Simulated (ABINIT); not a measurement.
# Bands of CdS along high-symmetry lines

Hawleyite (CdS), cubic, space group F4̄3m (No. 216); a = 5.916 Å. The plot shows bands computed with PBE in ABINIT (a plane-wave cutoff of 1279 eV). Dots are the computed points. Zero is the top of the valence band.

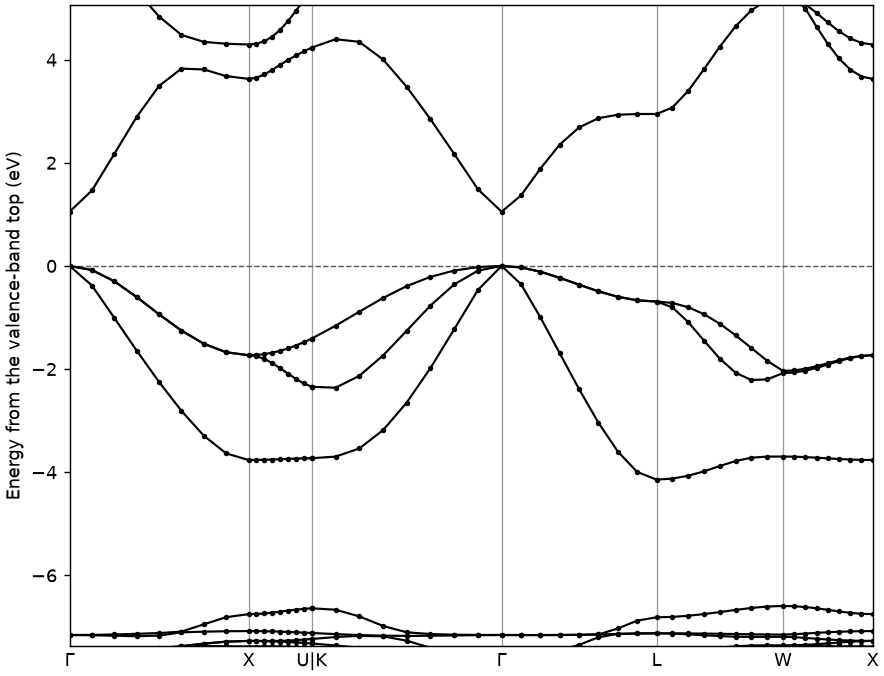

Both band edges lie at Γ on this path. The smallest gap on the path, 1.05 eV, is a vertical one to within 0.01 eV. The uppermost set of filled bands, three in number, spans 4.1 eV on these lines. PBE as a rule gives too small a gap, so the measured one is probably larger. Spin–orbit coupling isn't included.

| point | highest filled (eV) | lowest empty (eV) | difference (eV) |
| --- | --- | --- | --- |
| Γ | 0.00 | 1.05 | 1.05 |
| X | −1.73 | 3.63 | 5.36 |
| U | −1.41 | 4.23 | 5.64 |
| K | −1.41 | 4.23 | 5.64 |
| L | −0.69 | 2.95 | 3.64 |
| W | −2.04 | 5.24 | 7.28 |

Some of these levels lie outside the frame of the plot.

Measured cost of this study's runs, whether or not they are used above (ABINIT, PBE, CdS, 2 atoms, cutoff 47 Ha), all on 4 MPI ranks of Intel Xeon Platinum 8375C at 2.90GHz (Ice Lake), shared host:

| run | k-mesh | wall time |
| --- | --- | --- |
| SCF | 6×6×6 | 19 s |
| bands | – | 26 s |

Each time is that of one step. Some steps read the files of earlier runs, which need not all be listed here.
